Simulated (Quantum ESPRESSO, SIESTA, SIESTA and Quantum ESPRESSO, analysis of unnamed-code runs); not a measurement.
# V_F in MgF2 (P4_2/mnm): how far do the levels depend on the basis, the mesh and the program? (SIESTA and Quantum ESPRESSO)

Question: at which Fermi levels does V_F in MgF2 (P4_2/mnm) change its charge, and how much of the answer depends on the basis, the mesh and the program? The model is a cell of 72 host atoms with 1 F taken out.

Calculated with SIESTA and Quantum ESPRESSO; SIESTA numerical-orbital DFT, PBEsol, DZP basis, PseudoDojo 0.4.1 potentials converted to PSML; charged supercells in a uniform background, point-charge correction with alignment at far sites.

**1. Set-up**

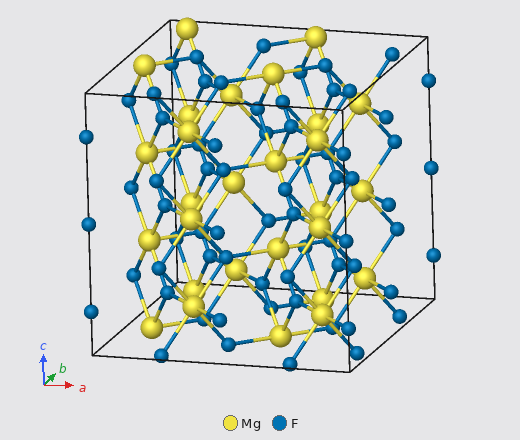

Start, viewed slightly off an axis; magnesium yellow, fluorine blue. Bonds to atoms that aren't drawn are left out. Some periodic images of atoms are drawn too.

The cell holds 71 atoms: 24 Mg and 47 F. Its edges and angles: a = 9.237 Å, b = 9.237 Å, c = 9.294 Å, α = 90.0°, β = 90.0°, γ = 90.0°. It derives from MgF2 (space group P4_2/mnm). Nearest the centre at fractional (0.402, 0.598, 0.500): Mg25 at 1.99 Å, Mg67 at 2.01 Å, Mg61 at 2.01 Å, F47 at 2.56 Å, F34 at 2.83 Å, F32 at 2.83 Å, F15 at 2.83 Å, F28 at 2.83 Å.

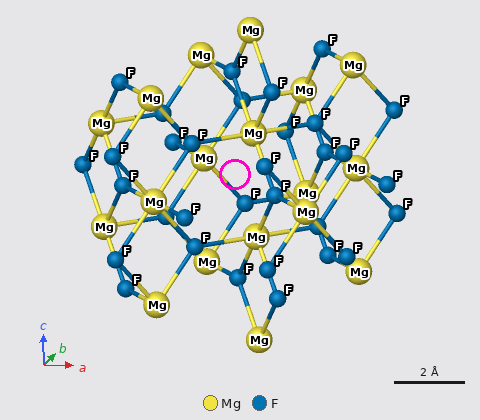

The atoms within 5 Å of the centre. A ring marks the centre wherever it is empty.

As a file:

```
CELL_PARAMETERS angstrom
9.23684 0.00000 0.00000
0.00000 9.23684 0.00000
0.00000 0.00000 9.29446
ATOMIC_POSITIONS crystal
Mg 0.25000 0.25000 0.16667
Mg 0.00000 0.00000 0.00000
F 0.34793 0.34793 0.00000
F 0.40207 0.09793 0.16667
F 0.15207 0.15207 0.00000
F 0.09793 0.40207 0.16667
Mg 0.25000 0.25000 0.50000
Mg 0.00000 0.00000 0.33333
F 0.34793 0.34793 0.33333
F 0.40207 0.09793 0.50000
F 0.15207 0.15207 0.33333
F 0.09793 0.40207 0.50000
Mg 0.25000 0.25000 0.83333
Mg 0.00000 0.00000 0.66667
F 0.34793 0.34793 0.66667
F 0.40207 0.09793 0.83333
F 0.15207 0.15207 0.66667
F 0.09793 0.40207 0.83333
Mg 0.25000 0.75000 0.16667
Mg 0.00000 0.50000 0.00000
F 0.34793 0.84793 0.00000
F 0.40207 0.59793 0.16667
F 0.15207 0.65207 0.00000
F 0.09793 0.90207 0.16667
Mg 0.25000 0.75000 0.50000
Mg 0.00000 0.50000 0.33333
F 0.34793 0.84793 0.33333
F 0.15207 0.65207 0.33333
F 0.09793 0.90207 0.50000
Mg 0.25000 0.75000 0.83333
Mg 0.00000 0.50000 0.66667
F 0.34793 0.84793 0.66667
F 0.40207 0.59793 0.83333
F 0.15207 0.65207 0.66667
F 0.09793 0.90207 0.83333
Mg 0.75000 0.25000 0.16667
Mg 0.50000 0.00000 0.00000
F 0.84793 0.34793 0.00000
F 0.90207 0.09793 0.16667
F 0.65207 0.15207 0.00000
F 0.59793 0.40207 0.16667
Mg 0.75000 0.25000 0.50000
Mg 0.50000 0.00000 0.33333
F 0.84793 0.34793 0.33333
F 0.90207 0.09793 0.50000
F 0.65207 0.15207 0.33333
F 0.59793 0.40207 0.50000
Mg 0.75000 0.25000 0.83333
Mg 0.50000 0.00000 0.66667
F 0.84793 0.34793 0.66667
F 0.90207 0.09793 0.83333
F 0.65207 0.15207 0.66667
F 0.59793 0.40207 0.83333
Mg 0.75000 0.75000 0.16667
Mg 0.50000 0.50000 0.00000
F 0.84793 0.84793 0.00000
F 0.90207 0.59793 0.16667
F 0.65207 0.65207 0.00000
F 0.59793 0.90207 0.16667
Mg 0.75000 0.75000 0.50000
Mg 0.50000 0.50000 0.33333
F 0.84793 0.84793 0.33333
F 0.90207 0.59793 0.50000
F 0.65207 0.65207 0.33333
F 0.59793 0.90207 0.50000
Mg 0.75000 0.75000 0.83333
Mg 0.50000 0.50000 0.66667
F 0.84793 0.84793 0.66667
F 0.90207 0.59793 0.83333
F 0.65207 0.65207 0.66667
F 0.59793 0.90207 0.83333
```

The host's dielectric constants go in as inputs: (2.02, 2.02, 2.06) for the electrons alone, (5.67, 5.67, 4.83) with the ions, from a response run on this crystal (DFPT, PBEsol, Quantum ESPRESSO) at that run's own cell.

The cell's shortest repeat is 9.2 Å.

The primitive cell was relaxed at this level beforehand, to 66.08 Å³.

The defect-free supercell was relaxed beforehand, from displaced atoms: they ended at most 0.02 Å from the sites they started about, so the symmetric structure holds.

**2. Band edges**

Levels are counted from the valence top, which comes from the unit cell, dense mesh; the energy of the host comes from the defect-free supercell at the defects' own k-points, so that the host's part of the sampling error cancels.

Input file host.fdf:

```
SystemName                      MgF2
SystemLabel                     host
NumberOfSpecies                 2
NumberOfAtoms                   6
%block ChemicalSpeciesLabel
  1   12 Mg
  2    9 F
%endblock ChemicalSpeciesLabel
LatticeConstant                 1.0 Ang
%block LatticeVectors
     4.618422000     0.000000000     0.000000000
     0.000000000     4.618422000     0.000000000
     0.000000000     0.000000000     3.098152000
%endblock LatticeVectors
AtomicCoordinatesFormat         Fractional
%block AtomicCoordinatesAndAtomicSpecies
     0.500000000     0.500000000     0.500000000  1
     0.000000000     0.000000000     0.000000000  1
     0.695863219     0.695863219     0.000000000  2
     0.804136781     0.195863219     0.500000000  2
     0.304136781     0.304136781     0.000000000  2
     0.195863219     0.804136781     0.500000000  2
%endblock AtomicCoordinatesAndAtomicSpecies
%block kgrid.MonkhorstPack
    8   0   0  0.00
    0   8   0  0.00
    0   0  10  0.00
%endblock kgrid.MonkhorstPack
XC.Functional                   GGA
XC.Authors                      PBEsol
PAO.BasisSize                   DZP
PAO.EnergyShift                 0.005 Ry
Mesh.Cutoff                     300 Ry
OccupationFunction              FD
ElectronicTemperature           0.01 eV
MaxSCFIterations                150
SCF.MustConverge                true
SCF.Mixer.Method                Pulay
SCF.Mixer.Weight                0.2
SCF.Mixer.History               10
SCF.DM.Tolerance                1.0e-4
SCF.H.Tolerance                 1.0e-3 eV
WriteForces                     true
Charge.Mulliken                 end
```

Launch:

```sh
$ OMP_NUM_THREADS=1 siesta host.fdf > host.out
```

Log:

```text
Version         : 5.4.2

                           ***********************
                           *  WELCOME TO SIESTA  *
                           ***********************

[...]
reinit: Reading from file host.fdf

reinit: -----------------------------------------------------------------------
reinit: System Name: MgF2
reinit: -----------------------------------------------------------------------
reinit: System Label: host
reinit: -----------------------------------------------------------------------

initatom: Reading input for the pseudopotentials and atomic orbitals ----------
Species number:   1 Atomic number:   12 Label: Mg
Species number:   2 Atomic number:    9 Label: F

[... pseudopotential checks and orbital generation ...]

prinput: Basis input

PAO.BasisType split

%block ChemicalSpeciesLabel
    1   12 Mg                      # Species index, atomic number, species label
    2    9 F                       # Species index, atomic number, species label
%endblock ChemicalSpeciesLabel

%block PAO.Basis                 # Define Basis set
# WARNING: This information might be incomplete!
[...]
siesta: Final energy (eV):
siesta:  Band Struct. =   -1386.076768
siesta:       Kinetic =    3614.615722
siesta:       Hartree =    1898.019994
siesta:         Exch. =    -956.633139
siesta:         Corr. =     -63.743370
siesta:   Exch.-corr. =   -1020.376508
siesta:  Ion-electron =   -7565.937158
siesta:       Ion-ion =   -2836.387997
siesta:         Total =   -5910.065948
siesta:         Fermi =      -7.866777
[...]
siesta: Stress tensor (static) (eV/Ang**3):
siesta:    -0.000025    0.000000    0.000000
siesta:     0.000000   -0.000025    0.000000
siesta:     0.000000    0.000000   -0.000193
[...]
siesta: Cell volume =         66.083030 Ang**3
[...]
siesta: Pressure (static):
siesta:                Solid            Molecule  Units
siesta:           0.00000088          0.00000099  Ry/Bohr**3
siesta:           0.00008089          0.00009052  eV/Ang**3
siesta:           0.12960731          0.14502438  kBar
[...]
mulliken: Qtot =       48.000

Mulliken Atomic Populations:
Atom #   charge [q] valence [e]  Species
     1     1.197354    8.802646  Mg
     2     1.197354    8.802646  Mg
     3    -0.598677    7.598677  F
     4    -0.598677    7.598677  F
     5    -0.598677    7.598677  F
     6    -0.598677    7.598677  F
 Total    -0.000000

Job completed
```

The job ended after 22 s (1 MPI rank of Arm Neoverse V2, shared host; peak memory 0.21 GiB).

The gap at this level is 6.66 eV.

Test of the sampling: at one point at (¼, ¼, ¼) the host's energy lies under 1 meV an atom below its value on the primitive cell's dense mesh, close enough for the relaxations.

(Continued in part 2 of 6.)

[Logs are printed without paths, hosts, clocks, repeated set-up lines and the standing remarks that a program may print on its own settings, such as how far it seeks lower states.]

[Hosts, paths, dates, database ids (printed as entryN), source tags and the programs' standing remarks are cut or masked in the printed files.]

[For some hosts the program warned that the k-mesh of the response run may be too coarse for force constants and the static dielectric constant; such warnings are not shown here.]

[Charge tables in the logs are Mulliken or Hirshfeld populations, whose sizes and signs can differ; where basis functions stand at a vacancy, SIESTA counts their charge against the missing atom's valence.]

[In relaxation paths of CP2K, step 0 can be the structure after the first move, since the trajectory file begins there, and the last row can be the final structure solved once more.]

[This study's Quantum ESPRESSO runs used version 7.5.]
